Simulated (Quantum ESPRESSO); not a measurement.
# Band extrema and thermoelectric coefficients of CdF2, part 4 of 6

Wanted: the gap, valleys, effective masses and constant-relaxation-time transport of CdF2.

Quantum ESPRESSO 7.5; DFT LDA, scalar-relativistic, plane waves, GBRV ultrasoft pseudopotentials.

So far, gap on the ground-state mesh (eV): step 2 (a first look on a coarse mesh) 2.78; step 3 (relaxing cell and atoms, occupations fixed, SCF threshold …) 2.93. The relaxed cell has a = 5.307 Å (conventional setting).

**5. Bands over the whole zone**

Transport needs the bands over the whole zone. They are solved at fixed density on 18×18×18 points, with empty bands.

nscf.in reads:

```
&control
  verbosity = 'high'
   calculation = 'nscf'
   prefix = 'x'
   outdir = './tmp'
   pseudo_dir = './pseudo'
/
&system
  nbnd = 22
   ibrav = 0
   nat = 3
   ntyp = 2
   ecutwfc = 45.0
   ecutrho = 270.0
   occupations = 'fixed'
/
&electrons
  diago_full_acc = .true.
  diago_thr_init = 1.0d-9
   conv_thr = 1.0d-12
   mixing_beta = 0.7
   electron_maxstep = 100
/
ATOMIC_SPECIES
 Cd    112.4140  Cd.upf
 F      18.9984  F.upf
CELL_PARAMETERS angstrom
     0.000000000    2.653749197    2.653749197
     2.653749197    0.000000000    2.653749197
     2.653749197    2.653749197    0.000000000
ATOMIC_POSITIONS crystal
 Cd     0.000000000   0.000000000   0.000000000
 F      0.250000000   0.250000000   0.250000000
 F      0.750000000   0.750000000   0.750000000
K_POINTS automatic
 18 18 18 0 0 0
```

Started as:

```bash
$ OMP_NUM_THREADS=1 mpirun -n 4 pw.x -nk 4 -in nscf.in > nscf.out
```

What it wrote:

```text
[banner, memory and clock lines left out]
Program PWSCF v.7.5

     Atomic positions and unit cell read from directory:
     ./tmp/x.save/

     Message from routine setup:
     using ibrav=0 with symmetry is DISCOURAGED, use correct ibrav instead

     G-vector sticks info

     bravais-lattice index     =            0
     lattice parameter (alat)  =       7.0921  a.u.
     unit-cell volume          =     252.2355 (a.u.)^3
     number of atoms/cell      =            3
     number of atomic types    =            2
     number of electrons       =        26.00
     number of Kohn-Sham states=           22
     kinetic-energy cutoff     =      45.0000  Ry
     charge density cutoff     =     270.0000  Ry
     Exchange-correlation=  SLA  PZ   NOGX NOGC
                           (   1   1   0   0   0   0   0)

     celldm(1)=   7.092082  celldm(2)=   0.000000  celldm(3)=   0.000000
     celldm(4)=   0.000000  celldm(5)=   0.000000  celldm(6)=   0.000000

     crystal axes: (cart. coord. in units of alat)
               a(1) = (   0.000000   0.707107   0.707107 )
               a(2) = (   0.707107   0.000000   0.707107 )
               a(3) = (   0.707107   0.707107   0.000000 )

     reciprocal axes: (cart. coord. in units 2 pi/alat)
               b(1) = ( -0.707107  0.707107  0.707107 )
               b(2) = (  0.707107 -0.707107  0.707107 )
               b(3) = (  0.707107  0.707107 -0.707107 )

     PseudoPot. # 1 for Cd read from file:
     ./pseudo/Cd.upf
     Pseudo is Ultrasoft + core correction, Zval = 12.0
     Using radial grid of  889 points,  6 beta functions with:
                l(1) =   0
                l(2) =   0
                l(3) =   1
                l(4) =   1
                l(5) =   2
                l(6) =   2
     Q(r) pseudized with  6 coefficients,  rinner =    1.000   1.000   1.000
                                                       1.000   1.000

     PseudoPot. # 2 for F  read from file:
     ./pseudo/F.upf
     Pseudo is Ultrasoft, Zval =  7.0
     Using radial grid of  799 points,  4 beta functions with:
                l(1) =   0
                l(2) =   0
                l(3) =   1
                l(4) =   1
     Q(r) pseudized with  8 coefficients,  rinner =    0.950   0.950   0.950

     atomic species   valence    mass     pseudopotential
     Cd               12.00   112.41400     Cd( 1.00)
     F                 7.00    18.99840     F ( 1.00)

     48 Sym. Ops., with inversion, found

   Cartesian axes

     site n.     atom                  positions (alat units)
         1        Cd     tau(   1) = (   0.0000000   0.0000000   0.0000000  )
         2        F      tau(   2) = (   0.3535534   0.3535534   0.3535534  )
         3        F      tau(   3) = (   1.0606602   1.0606602   1.0606602  )

   Crystallographic axes

     site n.     atom                  positions (cryst. coord.)
         1        Cd     tau(   1) = (  0.0000000  0.0000000  0.0000000  )
         2        F      tau(   2) = (  0.2500000  0.2500000  0.2500000  )
         3        F      tau(   3) = (  0.7500000  0.7500000  0.7500000  )

     number of k points=   195
                       cart. coord. in units 2pi/alat
        k(    1) = (   0.0000000   0.0000000   0.0000000), wk =   0.0003429
        k(    2) = (   0.0392837   0.0392837  -0.0392837), wk =   0.0027435
        k(    3) = (   0.0785674   0.0785674  -0.0785674), wk =   0.0027435
        k(    4) = (   0.1178511   0.1178511  -0.1178511), wk =   0.0027435
        k(    5) = (   0.1571348   0.1571348  -0.1571348), wk =   0.0027435
        k(    6) = (   0.1964186   0.1964186  -0.1964186), wk =   0.0027435
        [...]

                       cryst. coord.
        k(    1) = (   0.0000000   0.0000000   0.0000000), wk =   0.0003429
        k(    2) = (  -0.0000000  -0.0000000   0.0555556), wk =   0.0027435
        k(    3) = (  -0.0000000  -0.0000000   0.1111111), wk =   0.0027435
        k(    4) = (   0.0000000   0.0000000   0.1666667), wk =   0.0027435
        k(    5) = (  -0.0000000  -0.0000000   0.2222222), wk =   0.0027435
        k(    6) = (  -0.0000000  -0.0000000   0.2777778), wk =   0.0027435
        [...]

     Dense  grid:    18883 G-vectors     FFT dimensions: (  40,  40,  40)

     Smooth grid:    10177 G-vectors     FFT dimensions: (  32,  32,  32)

     Dynamical RAM for                 wfc:       0.43 MB

     Dynamical RAM for     wfc (w. buffer):       0.43 MB

     Dynamical RAM for           str. fact:       0.58 MB

     Dynamical RAM for           local pot:       0.00 MB

     Dynamical RAM for          nlocal pot:       0.67 MB

     Dynamical RAM for                qrad:       2.64 MB

     Dynamical RAM for          rho,v,vnew:       2.33 MB

     Dynamical RAM for           G-vectors:       1.16 MB

     Dynamical RAM for          h,s,v(r/c):       0.09 MB

     Dynamical RAM for          <psi|beta>:       0.01 MB

     Dynamical RAM for                 psi:       0.86 MB

     Dynamical RAM for                hpsi:       0.86 MB

     Dynamical RAM for                spsi:       0.86 MB

     Dynamical RAM for      wfcinit/wfcrot:       0.87 MB

     Dynamical RAM for           addusdens:      13.76 MB

     The potential is recalculated from file :
     ./tmp/x.save/charge-density

     negative rho (up, down):  2.076E-02 0.000E+00
     Starting wfcs are   17 randomized atomic wfcs +    5 random wfcs

     Band Structure Calculation
     Davidson diagonalization with overlap

     Computing kpt #:     1  of    49 on this pool

     Computing kpt #:     2  of    49 on this pool

     Computing kpt #:     3  of    49 on this pool

     Computing kpt #:     4  of    49 on this pool

     Computing kpt #:     5  of    49 on this pool

     Computing kpt #:     6  of    49 on this pool

     Computing kpt #:     7  of    49 on this pool

     Computing kpt #:     8  of    49 on this pool

     Computing kpt #:     9  of    49 on this pool

     Computing kpt #:    10  of    49 on this pool

     Computing kpt #:    11  of    49 on this pool

     Computing kpt #:    12  of    49 on this pool

     Computing kpt #:    13  of    49 on this pool

     Computing kpt #:    14  of    49 on this pool

     Computing kpt #:    15  of    49 on this pool

     Computing kpt #:    16  of    49 on this pool

[...]
Computing kpt #:    42  of    49 on this pool

     Computing kpt #:    43  of    49 on this pool

     Computing kpt #:    44  of    49 on this pool

     Computing kpt #:    45  of    49 on this pool

     Computing kpt #:    46  of    49 on this pool

     Computing kpt #:    47  of    49 on this pool

     Computing kpt #:    48  of    49 on this pool

     Computing kpt #:    49  of    49 on this pool

     ethr =  1.00E-09,  avg # of iterations = 43.7

     End of band structure calculation

          k = 0.0000 0.0000 0.0000 (  1243 PWs)   bands (ev):

   -15.7672 -14.4531  -0.7940  -0.7940  -0.7940   0.7128   0.7128   3.8320
     3.8320   3.8320   4.6028   4.6028   4.6028   7.9056  17.4604  17.4604
    17.4604  22.4668  24.9564  24.9564  28.7026  28.7026

          k = 0.0393 0.0393-0.0393 (  1273 PWs)   bands (ev):

   -15.7553 -14.4637  -0.7800  -0.7800  -0.7558   0.7069   0.7069   3.7123
     3.8145   3.8145   4.5818   4.5996   4.5996   8.0378  17.2864  17.5120
    17.5120  22.7225  24.8575  24.8575  28.6761  28.6930

          k = 0.0786 0.0786-0.0786 (  1279 PWs)   bands (ev):

   -15.7205 -14.4946  -0.7398  -0.7398  -0.6433   0.6915   0.6915   3.4224
     3.7599   3.7599   4.4845   4.5934   4.5934   8.4029  16.8614  17.6631
    17.6631  23.3503  24.6081  24.6081  28.4731  28.6684

          k = 0.1179 0.1179-0.1179 (  1291 PWs)   bands (ev):

   -15.6645 -14.5440  -0.6784  -0.6784  -0.4629   0.6732   0.6732   3.0655
     3.6642   3.6642   4.2847   4.5911   4.5911   8.9323  16.3410  17.9017
    17.9017  24.0475  24.2951  24.2951  28.0208  28.6308

     [... levels at further points cut ...]
          k =-0.7071 0.3143-0.0000 (  1278 PWs)   bands (ev):

   -15.0775 -15.0220  -0.2334   0.2100   0.3787   0.4929   0.5725   1.3684
     2.2843   3.0715   3.5828   4.2450   4.9905  13.1392  16.1809  16.2897
    17.0484  21.1720  24.3341  26.0249  26.1677  29.7712

     highest occupied, lowest unoccupied level (ev):     4.9905    7.9056

     XML data file, pseudopotentials, collected wavefunctions
```

Elapsed: 19 s, on 4 MPI ranks of Arm Neoverse V1, shared host; peak memory 0.08 GiB; 74 s of CPU time.

This step gave:

```yaml
gap_on_the_band_mesh: 2.915 eV
```

**6. Bands along a path**

The levels are followed along a path through the zone.

A path through the symmetry points, for the eye.

bands.in, as its differences from nscf.in of step 5:

```diff
@@ -2,3 +2,3 @@
   verbosity = 'high'
-   calculation = 'nscf'
+   calculation = 'bands'
    prefix = 'x'
@@ -34,3 +34,12 @@
  F      0.750000000   0.750000000   0.750000000
-K_POINTS automatic
- 18 18 18 0 0 0
+K_POINTS crystal
+ 50
+   0.000000000  0.000000000  0.000000000 1
+   0.062500000  0.000000000  0.062500000 1
+   0.125000000  0.000000000  0.125000000 1
+   0.187500000  0.000000000  0.187500000 1
+   0.250000000  0.000000000  0.250000000 1
+   0.312500000  0.000000000  0.312500000 1
+   0.375000000  0.000000000  0.375000000 1
+   0.437500000  0.000000000  0.437500000 1
+      [... 42 more points cut here ...]
```

Started as:

```bash
$ OMP_NUM_THREADS=1 mpirun -n 4 pw.x -nk 4 -in bands.in > bands.out
```

What it wrote:

```text
[banner, memory and clock lines left out]
Program PWSCF v.7.5

     Atomic positions and unit cell read from directory:
     ./tmp/x.save/

     Message from routine setup:
     using ibrav=0 with symmetry is DISCOURAGED, use correct ibrav instead

     G-vector sticks info

     bravais-lattice index     =            0
     lattice parameter (alat)  =       7.0921  a.u.
     unit-cell volume          =     252.2355 (a.u.)^3
     number of atoms/cell      =            3
     number of atomic types    =            2
     number of electrons       =        26.00
     number of Kohn-Sham states=           22
     kinetic-energy cutoff     =      45.0000  Ry
     charge density cutoff     =     270.0000  Ry
     Exchange-correlation=  SLA  PZ   NOGX NOGC
                           (   1   1   0   0   0   0   0)

     celldm(1)=   7.092082  celldm(2)=   0.000000  celldm(3)=   0.000000
     celldm(4)=   0.000000  celldm(5)=   0.000000  celldm(6)=   0.000000

     crystal axes: (cart. coord. in units of alat)
               a(1) = (   0.000000   0.707107   0.707107 )
               a(2) = (   0.707107   0.000000   0.707107 )
               a(3) = (   0.707107   0.707107   0.000000 )

     reciprocal axes: (cart. coord. in units 2 pi/alat)
               b(1) = ( -0.707107  0.707107  0.707107 )
               b(2) = (  0.707107 -0.707107  0.707107 )
               b(3) = (  0.707107  0.707107 -0.707107 )

     PseudoPot. # 1 for Cd read from file:
     ./pseudo/Cd.upf
     Pseudo is Ultrasoft + core correction, Zval = 12.0
     Using radial grid of  889 points,  6 beta functions with:
                l(1) =   0
                l(2) =   0
                l(3) =   1
                l(4) =   1
                l(5) =   2
                l(6) =   2
     Q(r) pseudized with  6 coefficients,  rinner =    1.000   1.000   1.000
                                                       1.000   1.000

     PseudoPot. # 2 for F  read from file:
     ./pseudo/F.upf
     Pseudo is Ultrasoft, Zval =  7.0
     Using radial grid of  799 points,  4 beta functions with:
                l(1) =   0
                l(2) =   0
                l(3) =   1
                l(4) =   1
     Q(r) pseudized with  8 coefficients,  rinner =    0.950   0.950   0.950

     atomic species   valence    mass     pseudopotential
     Cd               12.00   112.41400     Cd( 1.00)
     F                 7.00    18.99840     F ( 1.00)

     48 Sym. Ops., with inversion, found

   Cartesian axes

     site n.     atom                  positions (alat units)
         1        Cd     tau(   1) = (   0.0000000   0.0000000   0.0000000  )
         2        F      tau(   2) = (   0.3535534   0.3535534   0.3535534  )
         3        F      tau(   3) = (   1.0606602   1.0606602   1.0606602  )

   Crystallographic axes

     site n.     atom                  positions (cryst. coord.)
         1        Cd     tau(   1) = (  0.0000000  0.0000000  0.0000000  )
         2        F      tau(   2) = (  0.2500000  0.2500000  0.2500000  )
         3        F      tau(   3) = (  0.7500000  0.7500000  0.7500000  )

     number of k points=    50
                       cart. coord. in units 2pi/alat
        k(    1) = (   0.0000000   0.0000000   0.0000000), wk =   0.0400000
        k(    2) = (   0.0000000   0.0883883   0.0000000), wk =   0.0400000
        k(    3) = (   0.0000000   0.1767767   0.0000000), wk =   0.0400000
        k(    4) = (  -0.0000000   0.2651650   0.0000000), wk =   0.0400000
        k(    5) = (   0.0000000   0.3535534   0.0000000), wk =   0.0400000
        k(    6) = (   0.0000000   0.4419417  -0.0000000), wk =   0.0400000
        [...]

                       cryst. coord.
        k(    1) = (   0.0000000   0.0000000   0.0000000), wk =   0.0400000
        k(    2) = (   0.0625000   0.0000000   0.0625000), wk =   0.0400000
        k(    3) = (   0.1250000   0.0000000   0.1250000), wk =   0.0400000
        k(    4) = (   0.1875000   0.0000000   0.1875000), wk =   0.0400000
        k(    5) = (   0.2500000   0.0000000   0.2500000), wk =   0.0400000
        k(    6) = (   0.3125000   0.0000000   0.3125000), wk =   0.0400000
        [...]

     Dense  grid:    18883 G-vectors     FFT dimensions: (  40,  40,  40)

     Smooth grid:    10177 G-vectors     FFT dimensions: (  32,  32,  32)

     Dynamical RAM for                 wfc:       0.43 MB

     Dynamical RAM for     wfc (w. buffer):       0.43 MB

     Dynamical RAM for           str. fact:       0.58 MB

     Dynamical RAM for           local pot:       0.00 MB

     Dynamical RAM for          nlocal pot:       0.67 MB

     Dynamical RAM for                qrad:       2.64 MB

     Dynamical RAM for          rho,v,vnew:       2.33 MB

     Dynamical RAM for           G-vectors:       1.16 MB

     Dynamical RAM for          h,s,v(r/c):       0.09 MB

     Dynamical RAM for          <psi|beta>:       0.01 MB

     Dynamical RAM for                 psi:       0.86 MB

     Dynamical RAM for                hpsi:       0.86 MB

     Dynamical RAM for                spsi:       0.86 MB

     Dynamical RAM for      wfcinit/wfcrot:       0.87 MB

     Dynamical RAM for           addusdens:      13.76 MB

     The potential is recalculated from file :
     ./tmp/x.save/charge-density

     negative rho (up, down):  2.076E-02 0.000E+00
     Starting wfcs are   17 randomized atomic wfcs +    5 random wfcs

     Band Structure Calculation
     Davidson diagonalization with overlap

     Computing kpt #:     1  of    13 on this pool

     Computing kpt #:     2  of    13 on this pool

     Computing kpt #:     3  of    13 on this pool

     Computing kpt #:     4  of    13 on this pool

     Computing kpt #:     5  of    13 on this pool

     Computing kpt #:     6  of    13 on this pool

     Computing kpt #:     7  of    13 on this pool

     Computing kpt #:     8  of    13 on this pool

     Computing kpt #:     9  of    13 on this pool

     Computing kpt #:    10  of    13 on this pool

     Computing kpt #:    11  of    13 on this pool

     Computing kpt #:    12  of    13 on this pool

     Computing kpt #:    13  of    13 on this pool

     ethr =  1.00E-09,  avg # of iterations = 40.6

     End of band structure calculation

          k = 0.0000 0.0000 0.0000 (  1243 PWs)   bands (ev):

   -15.7672 -14.4531  -0.7940  -0.7940  -0.7940   0.7128   0.7128   3.8320
     3.8320   3.8320   4.6028   4.6028   4.6028   7.9056  17.4604  17.4604
    17.4604  22.4668  24.9564  24.9564  28.7026  28.7026

          k = 0.0000 0.0884 0.0000 (  1287 PWs)   bands (ev):

   -15.7473 -14.4707  -0.7701  -0.7701  -0.7299   0.6862   0.7181   3.6545
     3.7876   3.7876   4.5894   4.5894   4.5971   8.1223  17.1866  17.5415
    17.5415  22.8716  24.6344  24.9799  28.5228  28.7533

          k = 0.0000 0.1768 0.0000 (  1299 PWs)   bands (ev):

   -15.6901 -14.5203  -0.6983  -0.6983  -0.5456   0.5989   0.7333   3.2351
     3.6353   3.6353   4.5769   4.5769   4.5799   8.6739  16.5839  17.7676
    17.7676  23.1344  24.6205  25.0501  28.0295  28.8692

          k =-0.0000 0.2652 0.0000 (  1303 PWs)   bands (ev):

   -15.6029 -14.5931  -0.5783  -0.5783  -0.2638   0.4333   0.7560   2.7663
     3.3586   3.3586   4.5506   4.6034   4.6034   9.4063  15.9388  18.0922
    18.0922  22.0830  25.1651  26.0802  27.3337  28.8093

     [... levels at further points cut ...]
          k = 0.0000 0.7071 0.0000 (  1298 PWs)   bands (ev):

   -15.2062 -14.8862  -0.6897   0.3712   0.3712   0.8541   1.0606   1.6599
     1.6599   1.8410   4.3444   4.8957   4.8957  13.0607  14.5516  16.5655
    19.2842  19.2842  24.7012  25.8726  28.0747  28.0747

     XML data file, pseudopotentials, collected wavefunctions
```

Wall time 5.3 s (4 MPI ranks); peak memory 0.08 GiB.

Electronic bands along the path, in eV, zero at the Fermi or highest occupied level of the dense run; v1 is the highest filled band, c1 the lowest empty one:

| point | v4 | v3 | v2 | v1 | c1 |
| --- | --- | --- | --- | --- | --- |
| Γ | -1.16 | -0.39 | -0.39 | -0.39 | 2.92 |
| X | -3.15 | -0.65 | -0.10 | -0.10 | 8.07 |
| U | -2.42 | -1.11 | -0.42 | -0.19 | 8.03 |
| jump to K | -2.42 | -1.11 | -0.42 | -0.19 | 8.03 |
| Γ | -1.16 | -0.39 | -0.39 | -0.39 | 2.92 |
| L | -2.11 | -2.11 | -0.33 | -0.33 | 7.24 |
| W | -1.66 | -1.66 | -0.75 | 0.00 | 8.15 |
| X | -3.15 | -0.65 | -0.10 | -0.10 | 8.07 |

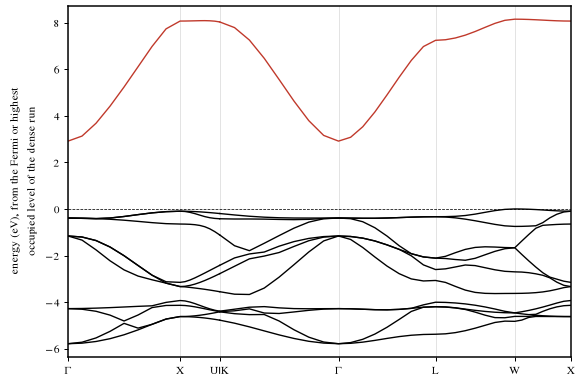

Electronic bands along the path; lines of filled and empty bands in two colours.

The path shows an indirect gap of 2.91 eV (valence top at W, conduction bottom at Γ). The least direct gap is 3.30 eV.

(Continued in part 5 of 6.)

[Launcher and loader lines and one remark on files are left out of these logs.]

[Logs are printed without paths, hosts, clocks, repeated set-up lines and the standing remarks that a program may print on its own settings, such as how far it seeks lower states.]

[Hosts, paths, dates, database ids (printed as entryN), source tags and the programs' standing remarks are cut or masked in the printed files.]
